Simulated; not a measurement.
# GdSi: which moments are parallel?

GdSi (space group Pnma, No. 62). Collinear spins, LDA. Arrows show the moments; their direction in space is only a way to draw them. Other atoms are drawn small. Thin lines mark a cell that repeats in the calculation.

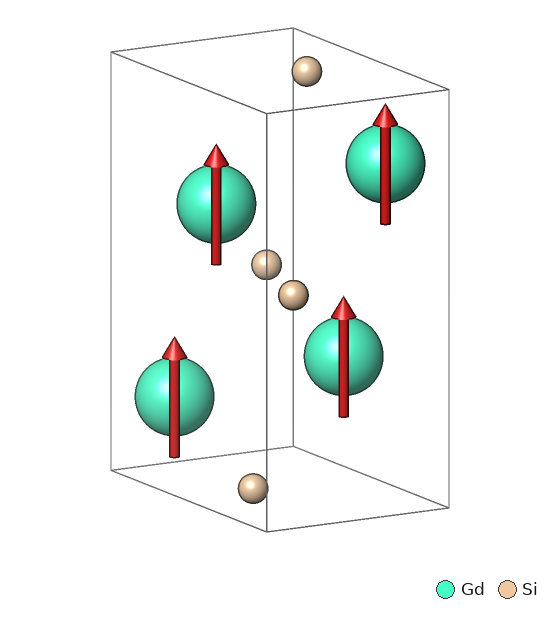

The Gd atoms carry 7.02 μB each, as the program attributes them to the atoms. All Gd moments point the same way: the order is ferromagnetic. One run doesn't tell whether another order has a lower energy.

The run (SCF, LDA, spin-polarised, GdSi, 8 atoms, k-mesh 8×12×6, cutoff 420 eV) took 2.8 min on 4 threads of Arm Neoverse V1, shared host.
